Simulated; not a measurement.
**Cd_Zn in ZnS (F-43m), charge −1**

Wanted: the geometry of Cd_Zn at charge −1 in ZnS (F-43m), and the states that it brings. We take a cell of 54 host atoms with 1 Zn taken out and 1 Cd put in.

Main program and level: unnamed code; plane-wave PAW DFT, r2SCAN; relaxation and single points of a defect supercell at fixed charge in a uniform background.

### 1. The structure

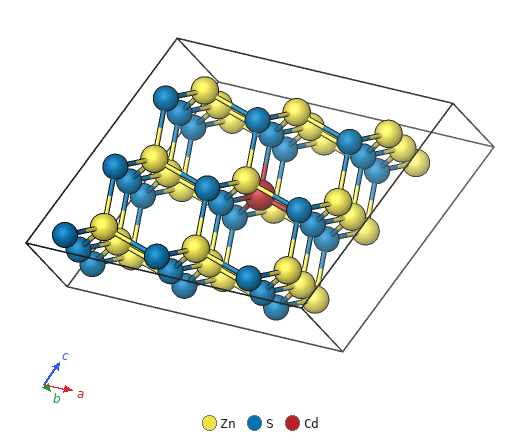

Start, viewed from a free direction; zinc yellow, sulfur blue, cadmium red.

The cell holds 54 atoms: 26 Zn, 27 S and 1 Cd. Its edges and angles: a = 11.435 Å, b = 11.435 Å, c = 11.435 Å, α = 60.0°, β = 60.0°, γ = 60.0°. It derives from ZnS (space group F-43m). Nearest the centre at fractional (0.667, 0.333, 0.667): Cd47 at 0.00 Å, S22 at 2.33 Å, S40 at 2.33 Å, S24 at 2.33 Å, S28 at 2.33 Å, Zn43 at 3.81 Å, Zn35 at 3.81 Å, Zn11 at 3.81 Å. The cell carries charge −1.

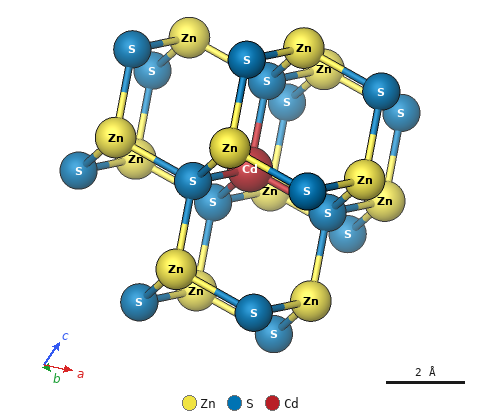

The atoms within 5 Å of the centre.

Screening for the image-charge correction: ε∞ = 6.09, ε0 = 9.21, computed on the host (DFPT, PBEsol, on the r2SCAN cell), and a cell off the functional's own equilibrium shifts the ionic part.

The cell's shortest repeat is 11.4 Å.

Spin is on, and the cell's moment is fixed at 1 μB.

### 2. Relaxation, r2SCAN

Each atom starts 0.05 Å or so off its site in a random direction: a symmetric start keeps its symmetry, and would miss off-centre moves and Jahn–Teller distortions. Forces are taken at one point at (¼, ¼, ¼). The cell holds 1 electron more than the neutral one, with a uniform background that keeps it neutral on the whole. The electron count is odd, so at least one spin is unpaired; this run locks the moment at 1 μB.

qm1_M1.relax/input.yaml reads:

```yaml
crystal:
  lattice:
    - [0.0, 8.08548368, 8.08548368]
    - [8.08548368, 0.0, 8.08548368]
    - [8.08548368, 8.08548368, 0.0]
  atoms:
    - { symbol: Zn, position: [0.0, 0.0, 0.0] }
    - { symbol: S, position: [0.25, 0.25, 0.25] }
    - { symbol: Zn, position: [0.0, 0.0, 0.33333333] }
    - { symbol: S, position: [0.25, 0.25, 0.58333333] }
    - { symbol: Zn, position: [0.0, 0.0, 0.66666667] }
    - { symbol: S, position: [0.25, 0.25, 0.91666667] }
    - { symbol: Zn, position: [0.0, 0.33333333, 0.0] }
    - { symbol: S, position: [0.25, 0.58333333, 0.25] }
    - { symbol: Zn, position: [0.0, 0.33333333, 0.33333333] }
    - { symbol: S, position: [0.25, 0.58333333, 0.58333333] }
    - { symbol: Zn, position: [0.0, 0.33333333, 0.66666667] }
    - { symbol: S, position: [0.25, 0.58333333, 0.91666667] }
    - { symbol: Zn, position: [0.0, 0.66666667, 0.0] }
    - { symbol: S, position: [0.25, 0.91666667, 0.25] }
    - { symbol: Zn, position: [0.0, 0.66666667, 0.33333333] }
    - { symbol: S, position: [0.25, 0.91666667, 0.58333333] }
    - { symbol: Zn, position: [0.0, 0.66666667, 0.66666667] }
    - { symbol: S, position: [0.25, 0.91666667, 0.91666667] }
    - { symbol: Zn, position: [0.33333333, 0.0, 0.0] }
    - { symbol: S, position: [0.58333333, 0.25, 0.25] }
    - { symbol: Zn, position: [0.33333333, 0.0, 0.33333333] }
    - { symbol: S, position: [0.58333333, 0.25, 0.58333333] }
    - { symbol: Zn, position: [0.33333333, 0.0, 0.66666667] }
    - { symbol: S, position: [0.58333333, 0.25, 0.91666667] }
    - { symbol: Zn, position: [0.33333333, 0.33333333, 0.0] }
    - { symbol: S, position: [0.58333333, 0.58333333, 0.25] }
    - { symbol: Zn, position: [0.33333333, 0.33333333, 0.33333333] }
    - { symbol: S, position: [0.58333333, 0.58333333, 0.58333333] }
    - { symbol: Zn, position: [0.33333333, 0.33333333, 0.66666667] }
    - { symbol: S, position: [0.58333333, 0.58333333, 0.91666667] }
    - { symbol: Zn, position: [0.33333333, 0.66666667, 0.0] }
    - { symbol: S, position: [0.58333333, 0.91666667, 0.25] }
    - { symbol: Zn, position: [0.33333333, 0.66666667, 0.33333333] }
    - { symbol: S, position: [0.58333333, 0.91666667, 0.58333333] }
    - { symbol: Zn, position: [0.33333333, 0.66666667, 0.66666667] }
    - { symbol: S, position: [0.58333333, 0.91666667, 0.91666667] }
    - { symbol: Zn, position: [0.66666667, 0.0, 0.0] }
    - { symbol: S, position: [0.91666667, 0.25, 0.25] }
    - { symbol: Zn, position: [0.66666667, 0.0, 0.33333333] }
    - { symbol: S, position: [0.91666667, 0.25, 0.58333333] }
    - { symbol: Zn, position: [0.66666667, 0.0, 0.66666667] }
    - { symbol: S, position: [0.91666667, 0.25, 0.91666667] }
    - { symbol: Zn, position: [0.66666667, 0.33333333, 0.0] }
    - { symbol: S, position: [0.91666667, 0.58333333, 0.25] }
    - { symbol: Zn, position: [0.66666667, 0.33333333, 0.33333333] }
    - { symbol: S, position: [0.91666667, 0.58333333, 0.58333333] }
    - { symbol: Cd, position: [0.66666667, 0.33333333, 0.66666667] }
    - { symbol: S, position: [0.91666667, 0.58333333, 0.91666667] }
    - { symbol: Zn, position: [0.66666667, 0.66666667, 0.0] }
    - { symbol: S, position: [0.91666667, 0.91666667, 0.25] }
    - { symbol: Zn, position: [0.66666667, 0.66666667, 0.33333333] }
    - { symbol: S, position: [0.91666667, 0.91666667, 0.58333333] }
    - { symbol: Zn, position: [0.66666667, 0.66666667, 0.66666667] }
    - { symbol: S, position: [0.91666667, 0.91666667, 0.91666667] }
  host:
    repeats: [3, 3, 3]
    atoms:
      - { symbol: Zn, position: [0.0, 0.0, 0.0] }
      - { symbol: S, position: [0.75, 0.75, 0.75] }
total_charge: -1
basis:
  ecutwfc: 500
  xc_grid: 2
hamiltonian:
  xc: r2scan
  pseudopotentials: { kind: paw, paw: { folder: soft_1 } }
kpoints:
  mp_grid: { grid: [1, 1, 1], shift: [0.25, 0.25, 0.25] }
magnetization:
  spin_polarized: true
  initial_magnetization: 1
  spin_locking: { lock_magnetization: hard }
scf:
  occupations: { method: fixed }
  max_iter: 80
output:
  forces: true
  charged_corrections:
    epsilon: 6.09
    static_epsilon: 9.21
    defect_position: [0.666667, 0.333333, 0.666667]
relax:
  f_tol: 0.02
  max_steps: 80
  random_displacement: { amplitude: 0.05, seed: 273 }
checkpoint:
  write: "../qm1_M1.relax.run"
  compress: false
  write_wavefunctions: true
  write_every: 100000
```

Run with:

```console
> dft run input.yaml --threads 4 --pin off --max-ram 15073MiB --backend cpu --events-out ev --progress --plain --runs-dir out
```

Numbers of over 12 decimals in the logs are rounded to 6 here.

Log:

```text
[... repeated set-up lines and file paths are left out, and long positions are rounded to six places ...]
Warning: This run holds its total moment fixed (magnetization.spin_locking.lock_magnetization: hard) and mixes its density by anderson or broyden (scf.mixing.algorithm, typed or taken by auto). [...]
Engine: dft, aarch64-unknown-linux-gnu
Pseudopotentials: kind: paw
Pseudopotential: Zn, paw, valence charge 12, recommended cutoff 500 eV (meta_gga), soft_1/Zn.paw
Pseudopotential: S, paw, valence charge 6, recommended cutoff 500 eV (meta_gga), soft_1/S.paw
Pseudopotential: Cd, paw, valence charge 20, recommended cutoff 500 eV (meta_gga), soft_1/Cd.paw
Functional definition: r2SCAN
  parameter k0 = 0.174
  parameter k1 = 0.065
  parameter a1 = 4.9479
  exchange = r2scan_x(k0 = k0, k1 = k1, a1 = a1)
  correlation = r2scan_c
Crystal: 54 atoms, lattice volume = 1057.178 Å³
Basis set: ecut = 500 eV, 26813 PW (Γ), exchange–correlation on 180×180×180 points (8 copies of the dense FFT grid, shifted against one another)
Bands: 302, of which v1, the nominal top of the filled ones, is band 248 counted from 1 (247 counted from 0)
Symmetry: 1 space group operations
k-points: 1
Non-local potential: Zn, projectors of the file, l = 0: 2, l = 1: 2, l = 2: 3, l = 3: 1
Non-local potential: S, projectors of the file, l = 0: 2, l = 1: 2, l = 2: 1
Non-local potential: Cd, projectors of the file, l = 0: 3, l = 1: 2, l = 2: 2, l = 3: 1
PAW form: soft (Blöchl's): semilocal exchange-correlation on the pseudo side does not see the compensation charge
PAW frozen core: Zn, regenerated for the run's functional (the file was generated under x = pbe(κ = 0.804, μ = 0.219515), c = pbe(β = 0.066725))
PAW frozen core: S, regenerated for the run's functional (the file was generated under x = pbe(κ = 0.804, μ = 0.219515), c = pbe(β = 0.066725))
PAW frozen core: Cd, regenerated for the run's functional (the file was generated under x = pbe(κ = 0.804, μ = 0.219515), c = pbe(β = 0.066725))
PAW one-centre angular grid: Zn, 590 points (default); XC on 160 Gauss nodes
PAW one-centre angular grid: S, 302 points (default); XC on 160 Gauss nodes
PAW one-centre angular grid: Cd, 590 points (default); XC on 160 Gauss nodes
Initial density: superposition of atomic densities (chi_scale 0.1, normalization cell, long waves kept (reshape's long-wave potential 0.07 eV rms))
Starting moments: Σ|m| = 1 μB on 54 of 54 sites
Initial wavefunctions: pseudopotential atomic-orbital guess
Functional: x = r2scan, c = r2scan; τ floored in thin density (d = 2e-4 eV/Å³)
iter 1 solved again at ethr=2.53e-3 eV; its pass at ethr=3.10e-3 eV (dr2=1.25e1 eV) is discarded
SCF iter   1: F=—  HF=-119232.756616 eV  |F-HF|=—  |Δ(HF+E_count)|=         —  Δρ=2.35e-2 (↑2.14e-2 ↓2.35e-2)  dr2=1.26e1  dr2_τ=1.15e-1  dr2_m=1.58e-2  M=1.000 μB ∫|m|=1.000 μB  β_m=1.20  ethr=2.53e-3  ⟨swp⟩=1.0  Hψ=2876  notcnv=0  defer=96
preconditioner: auto → Resta (q_TF=auto, 2.404 Å⁻¹)  ε∞=5.5  [insulator: Δε(μ)=0.771 eV  Ē_g=11.868 eV  n_scr=258 (ndim 8)  ℏωp=25.2 eV  f_vac=0.000  ε∞_Penn≈5.5]
spin=Collinear: Resta preconditioning applied to the charge; magnetization (m = ρ↑ − ρ↓) channel mixes plain (no charge-response kernel on spin).
SCF iter   2: F=—  HF=-119232.429197 eV  |F-HF|=—  |Δ(HF+E_count)|=   3.27e-1  Δρ=1.41e-2 (↑1.41e-2 ↓1.40e-2)  dr2=5.61e0  dr2_τ=1.24e-2  dr2_m=1.78e-4  M=1.000 μB ∫|m|=1.027 μB  β_m=1.20  ethr=2.53e-3  ⟨swp⟩=3.0  Hψ=865  notcnv=0  defer=104  κ⁻¹=1.0e0(r=1)
SCF iter   3: F=—  HF=-119232.469259 eV  |F-HF|=—  |Δ(HF+E_count)|=   4.01e-2  Δρ=5.17e-3 (↑5.12e-3 ↓5.17e-3)  dr2=9.43e-1  dr2_τ=2.71e-3  dr2_m=9.54e-4  M=1.000 μB ∫|m|=1.059 μB  β_m=1.20  ethr=1.13e-3  ⟨swp⟩=3.0  Hψ=1091  notcnv=0  defer=104  κ⁻¹=4.6e-2(r=2)
SCF iter   4: F=—  HF=-119232.490152 eV  |F-HF|=—  |Δ(HF+E_count)|=   2.09e-2  Δρ=1.94e-3 (↑1.76e-3 ↓1.94e-3)  dr2=1.07e-1  dr2_τ=7.67e-4  dr2_m=6.71e-4  M=1.000 μB ∫|m|=1.078 μB  β_m=1.20  ethr=1.91e-4  ⟨swp⟩=3.5  Hψ=1001  notcnv=0  defer=105  κ⁻¹=1.1e-2(r=3)
SCF iter   5: F=—  HF=-119232.513237 eV  |F-HF|=—  |Δ(HF+E_count)|=   2.31e-2  Δρ=1.18e-3 (↑1.18e-3 ↓1.13e-3)  dr2=4.16e-2  dr2_τ=2.14e-4  dr2_m=6.51e-5  M=1.000 μB ∫|m|=1.075 μB  β_m=1.20  ethr=2.17e-5  ⟨swp⟩=2.0  Hψ=1102  notcnv=0  defer=105  κ⁻¹=2.7e-3(r=4)
SCF iter   6: F=—  HF=-119232.521778 eV  |F-HF|=—  |Δ(HF+E_count)|=   8.54e-3  Δρ=4.67e-4 (↑4.01e-4 ↓4.67e-4)  dr2=5.36e-3  dr2_τ=3.67e-5  dr2_m=4.29e-5  M=1.000 μB ∫|m|=1.075 μB  β_m=1.20  ethr=8.41e-6  ⟨swp⟩=2.0  Hψ=1008  notcnv=0  defer=105  κ⁻¹=3.1e-4(r=5)
SCF iter   7: F=—  HF=-119232.522864 eV  |F-HF|=—  |Δ(HF+E_count)|=   1.09e-3  Δρ=2.85e-4 (↑2.85e-4 ↓2.52e-4)  dr2=1.93e-3  dr2_τ=1.16e-5  dr2_m=1.41e-5  M=1.000 μB ∫|m|=1.075 μB  β_m=1.20  ethr=1.08e-6  ⟨swp⟩=2.0  Hψ=628  notcnv=0  defer=105  κ⁻¹=1.7e-4(r=6)
SCF iter   8: F=—  HF=-119232.523389 eV  |F-HF|=—  |Δ(HF+E_count)|=   5.25e-4  Δρ=1.02e-4 (↑1.02e-4 ↓9.54e-5)  dr2=2.98e-4  dr2_τ=2.11e-6  dr2_m=8.10e-7  M=1.000 μB ∫|m|=1.074 μB  β_m=1.20  ethr=3.90e-7  ⟨swp⟩=2.0  Hψ=1005  notcnv=0  defer=105  κ⁻¹=9.8e-6(r=7)
SCF iter   9: F=—  HF=-119232.523647 eV  |F-HF|=—  |Δ(HF+E_count)|=   2.58e-4  Δρ=5.95e-5 (↑4.89e-5 ↓5.95e-5)  dr2=7.26e-5  dr2_τ=3.71e-7  dr2_m=6.29e-7  M=1.000 μB ∫|m|=1.074 μB  β_m=1.20  ethr=6.03e-8  ⟨swp⟩=2.0  Hψ=1001  notcnv=0  defer=105  κ⁻¹=3.2e-6(r=8)
SCF iter  10: F=—  HF=-119232.523661 eV  |F-HF|=—  |Δ(HF+E_count)|=   1.43e-5  Δρ=2.97e-5 (↑2.94e-5 ↓2.97e-5)  dr2=2.35e-5  dr2_τ=1.97e-7  dr2_m=5.46e-8  M=1.000 μB ∫|m|=1.074 μB  β_m=1.20  ethr=1.47e-8  ⟨swp⟩=2.0  Hψ=938  notcnv=0  defer=105  κ⁻¹=7.6e-7(r=8)
SCF iter  11: F=-119232.523638 eV  HF=-119232.523646 eV  |F-HF|=7.90e-6  |Δ(HF+E_count)|=   1.48e-5  Δρ=1.49e-5 (↑1.43e-5 ↓1.49e-5)  dr2=6.00e-6  dr2_τ=5.12e-8  dr2_m=3.78e-8  M=1.000 μB ∫|m|=1.074 μB  ethr=2.02e-9  ⟨swp⟩=3.5  Hψ=1767  notcnv=0
SCF 1 converged in 11 iterations: F = -119232.523638 eV  dr2 = 6.00e-6
  greatest PAW one-centre occupation: 1.002 electrons in one spin orbital (limit 2), on the Cd atom at site 46 (counted from 0), in its partial waves of l = 0
relax step   1: F+E_penalty+E_count = -119232.52363838 eV  Δ(F+E_penalty+E_count) = +0.000e0 eV  max|allowed force component| = 1.988e0 eV/Å  Δτ_max = 0.0000 Å  (11 SCF iters, dr2 threshold 1.00e-5 eV, accepted)
[... the SCF cycles and remarks between the steps are left out from here to the last step ...]
relax step   2: F+E_penalty+E_count = -119233.50877997 eV  Δ(F+E_penalty+E_count) = -9.851e-1 eV  max|allowed force component| = 4.803e-1 eV/Å  Δτ_max = 0.1611 Å  (7 SCF iters, dr2 threshold 1.00e-4 eV, accepted)
[...]
SCF iter   4: F=—  HF=-119233.685730 eV  |F-HF|=—  |Δ(HF+E_count)|=   9.85e-5  Δρ=2.35e-5 (↑2.30e-5 ↓2.35e-5)  dr2=3.12e-5  dr2_τ=8.01e-8  dr2_m=8.94e-8  M=1.000 μB ∫|m|=1.074 μB  β_m=1.20  ethr=6.45e-8  ⟨swp⟩=2.0  Hψ=1001  notcnv=0  defer=98  κ⁻¹=3.4e-4(r=3)
SCF iter   5: F=—  HF=-119233.686457 eV  |F-HF|=—  |Δ(HF+E_count)|=   7.27e-4  Δρ=1.44e-5 (↑1.44e-5 ↓1.39e-5)  dr2=1.32e-5  dr2_τ=2.85e-8  dr2_m=5.57e-8  M=1.000 μB ∫|m|=1.074 μB  β_m=1.20  ethr=6.31e-9  ⟨swp⟩=2.0  Hψ=728  notcnv=0  defer=98  κ⁻¹=3.0e-4(r=4)
SCF iter   6: F=—  HF=-119233.686458 eV  |F-HF|=—  |Δ(HF+E_count)|=   1.02e-6  Δρ=5.38e-6 (↑5.09e-6 ↓5.38e-6)  dr2=1.01e-6  dr2_τ=6.83e-9  dr2_m=1.65e-8  M=1.000 μB ∫|m|=1.074 μB  β_m=1.20  ethr=2.66e-9  ⟨swp⟩=2.0  Hψ=999  notcnv=0  defer=98  κ⁻¹=5.5e-5(r=5)
SCF iter   7: F=—  HF=-119233.686458 eV  |F-HF|=—  |Δ(HF+E_count)|=   1.18e-7  Δρ=3.95e-6 (↑3.95e-6 ↓3.83e-6)  dr2=5.02e-7  dr2_τ=2.22e-9  dr2_m=2.31e-9  M=1.000 μB ∫|m|=1.074 μB  β_m=1.20  ethr=2.04e-10  ⟨swp⟩=2.0  Hψ=890  notcnv=0  defer=98  κ⁻¹=1.7e-5(r=6)
SCF iter   8: F=—  HF=-119233.686458 eV  |F-HF|=—  |Δ(HF+E_count)|=   2.08e-7  Δρ=1.07e-6 (↑1.07e-6 ↓9.92e-7)  dr2=4.56e-8  dr2_τ=3.27e-10  dr2_m=5.54e-10  M=1.000 μB ∫|m|=1.074 μB  β_m=1.20  ethr=2.02e-11  ⟨swp⟩=2.5  Hψ=2168  notcnv=0  κ⁻¹=2.2e-6(r=7)
SCF iter   9: F=-119233.686458 eV  HF=-119233.686458 eV  |F-HF|=5.82e-9  |Δ(HF+E_count)|=   1.81e-8  Δρ=7.41e-7 (↑7.20e-7 ↓7.41e-7)  dr2=2.35e-8  dr2_τ=8.02e-11  dr2_m=4.37e-11  M=1.000 μB ∫|m|=1.074 μB  ethr=9.21e-12  ⟨swp⟩=3.0  Hψ=1540  notcnv=0
SCF 5 converged in 9 iterations: F = -119233.686458 eV  dr2 = 2.35e-8
relax step   5: F+E_penalty+E_count = -119233.68645838 eV  Δ(F+E_penalty+E_count) = -1.630e-3 eV  max|allowed force component| = 1.406e-2 eV/Å  Δτ_max = 0.0121 Å  (9 SCF iters, accepted)
NSCF: frozen V_eff on 1 k-points
the band table was solved once a step of the walk had ended and its energy, with any forces and stress, was formed, with the checks that follow a solve (2644 applications of the Hamiltonian). They found nothing against the state; [...]
iter 1 solved again at ethr=4.75e-12 eV; its pass at ethr=3.10e-3 eV (dr2=2.35e-8 eV) is discarded
SCF iter   1: F=—  HF=-119233.686458 eV  |F-HF|=—  |Δ(HF+E_count)|=         —  Δρ=7.41e-7 (↑7.21e-7 ↓7.41e-7)  dr2=2.35e-8  dr2_τ=8.02e-11  dr2_m=4.38e-11  M=1.000 μB ∫|m|=1.074 μB  β_m=1.20  ethr=4.75e-12  ⟨swp⟩=2.5  Hψ=2172  notcnv=0
SCF iter   2: F=-119233.686458 eV  HF=-119233.686458 eV  |F-HF|=5.12e-9  |Δ(HF+E_count)|=   2.37e-9  Δρ=5.74e-7 (↑5.74e-7 ↓5.68e-7)  dr2=1.52e-8  dr2_τ=4.65e-11  dr2_m=3.86e-12  M=1.000 μB ∫|m|=1.074 μB  ethr=4.75e-12  ⟨swp⟩=2.0  Hψ=1107  notcnv=0
SCF 6 converged in 2 iterations: F = -119233.686458 eV  dr2 = 1.52e-8
NSCF: frozen V_eff on 1 k-points
the band table was solved once a step of the walk had ended and its energy, with any forces and stress, was formed, with the checks that follow a solve (1840 applications of the Hamiltonian). They found nothing against the state; [...]
SCF converged after 2 iterations
Stability not checked: this state was not tested for a lower state beside it, because the mixer in use, unlike msr1, does not test its closes by its own steps (another_mixer; see scf.mixing.algorithm and scf.lower_state_search)
Magnetization: 1.0000 μB (248.0000 up, 247.0000 down)
Absolute magnetization: 1.0869 μB (∫|ρ↑−ρ↓|, with the PAW one-centre terms)
Spin contamination: 0.0003 ħ² per cell (⟨S²⟩ above its minimum at these occupations)
Per-site moments (μB) at R_I (Å): [(0.00701419, 0.959762), (0.011170, 0.955974), (0.00713134, 0.959779), [... 51 left out ...]
Free energy (F): -119233.686458 eV
Harris-Foulkes:  -119233.686458 eV  (|F-HF|=5.12e-9)
Internal energy: -119233.686458 eV  (E = F + TS)
E sigma→0 (E₀):  -119233.686458 eV
Fermi energy:    8.851636 (↑ 8.851636, ↓ 5.746247) eV
--- Per-component energies (eV) ---
  E_band       = -514.036925
  E_kinetic    = 7126.079228
  E_local      = -63032.454161  (includes V_loc(G=0)·N_el)
  E_nonlocal   = 22542.562458
  E_hartree    = 24415.557085
  E_xc         = -4250.222455
  E_vxc        = -3979.339043  (∫ρ·V_xc dr)
  E_paw        = -70608.410489  (= ΣΔE_a)
  E_vpaw       = -12199.463161  (= ΣTr[D̂ρ^β])
  E_aug_tail   = 0.001812  (compensation charges beyond the density's cutoff)
  E_vtau       = 197.461488  (kinetic-family band-sum trace: ∫τ·v_τ [+ j·A + Jᵃ·Aᵃ] dr)
  E_ewald      = -35418.523431
  E_core_change = -8.276505  (= ΣΔE_core)
  E_smearing   = -0.000000  (= −TS)
  E_closure    = -0.000000  (closes the sum)
  E_deformation_potential = -12.074007  (in the stress; not in F)
  Σ components = -119233.686458   (vs F -119233.686458, Δ=0.00e0)
--- Forces (eV/Å), atoms counted from 1 ---
  atom   1  Zn     0.00014005     0.00453851     0.00111683
  atom   2  S      0.01172194     0.00833972    -0.00166421
  [... 8 atoms left out ...]
  atom  11  Zn     0.00006004     0.00447136     0.00574360
  [... 10 atoms left out ...]
  atom  22  S      0.01050250     0.00209771     0.00674123
  [... 1 atom left out ...]
  atom  24  S     -0.00355212    -0.00576628     0.00071531
  atom  25  Zn    -0.00891179    -0.00062998     0.00403993
  [... 2 atoms left out ...]
  atom  28  S     -0.00333407     0.00675450    -0.00999266
  [... 6 atoms left out ...]
  atom  35  Zn     0.00022386     0.00471034     0.00131935
  [... 4 atoms left out ...]
  atom  40  S      0.00157483    -0.00368631    -0.00308164
  [... 2 atoms left out ...]
  atom  43  Zn    -0.00035080     0.00595172     0.00300101
  [... 3 atoms left out ...]
  atom  47  Cd    -0.00064883    -0.00392347     0.00076852
  [... 5 atoms left out ...]
  atom  53  Zn     0.00193714     0.00278593    -0.00083981
  [... 1 atom left out ...]
  max |Σ_I F_I| component: 1.09e-3 eV/Å
--- Charged-cell corrections in eV (Makov–Payne, q = -1.000 e, ε = 9.210) ---
  F (periodic)     = -119233.686458  (uncorrected; the corrections below are reported, never added to it)
  E_corr1          = +0.221642  (monopole, q²α_M/2εL)
  F Makov-Payne    = -119233.464816  (F + E_corr1; no measured alignment; for a localised charge, not one spread in a band: unchecked)
  no potential alignment in this run, which stands beside a crystal: run the host's input off dft write-host-input, and read the two finished runs by dft place-levels (neither reads a slab, a wire or a sheet, whose cell leaves a vacuum)
--- Band table (eV) ---
  k-point 0 ↑: bands = ["-98.3945", "-58.5477", "-58.5467", "-58.5465", [... 294 left out ...] "13.0247", "13.0252", "13.0694", "13.1476"]
  k-point 0 ↓: bands = ["-98.3947", "-58.5478", "-58.5466", "-58.5464", [... 294 left out ...] "13.0578", "13.0583", "13.1045", "13.1765"]
--- Relaxed structure (5 steps of the walk, 5 accepted, 0 SCFs on fresh bases) ---
  F+E_penalty+E_count = -119233.68645838 eV   max|allowed force component| = 1.406e-2 eV/Å
  atoms:
    - { symbol: Zn, position: [0.000201, -2.0451840275792995e-5, -0.000649] }
    - { symbol: S, position: [0.250750, 0.249814, 0.249893] }
    [... 8 atoms left out ...]
    - { symbol: Zn, position: [0.002028, 0.333703, 0.666706] }
    [... 10 atoms left out ...]
    - { symbol: S, position: [0.577429, 0.243649, 0.576737] }
    [... 1 atom left out ...]
    - { symbol: S, position: [0.578636, 0.244870, 0.932554] }
    - { symbol: Zn, position: [0.330797, 0.333550, 0.001684] }
    [... 2 atoms left out ...]
    - { symbol: S, position: [0.578675, 0.599488, 0.577905] }
    [... 6 atoms left out ...]
    - { symbol: Zn, position: [0.330876, 0.668633, 0.666474] }
    [... 4 atoms left out ...]
    - { symbol: S, position: [0.933165, 0.244915, 0.577879] }
    [... 2 atoms left out ...]
    - { symbol: Zn, position: [0.667413, 0.333839, 0.001315] }
    [... 3 atoms left out ...]
    - { symbol: Cd, position: [0.665942, 0.332223, 0.665383] }
    [... 5 atoms left out ...]
    - { symbol: Zn, position: [0.667522, 0.668432, 0.666668] }
    [... 1 atom left out ...]
```

Wall time 5 min (4 threads of Arm Neoverse V2, shared host); peak memory 5 GiB.

(Part 1 of 2 ends here.)

[Logs are printed without paths, hosts, clocks, repeated set-up lines and the standing remarks that a program may print on its own settings, such as how far it seeks lower states.]

[Hosts, paths, dates, database ids (printed as entryN), source tags and the programs' standing remarks are cut or masked in the printed files.]

[A defect's name tells the site on which it was built; relaxed atoms can leave that site.]

[For some hosts the program warned that the k-mesh of the response run may be too coarse for force constants and the static dielectric constant; such warnings are not shown here.]
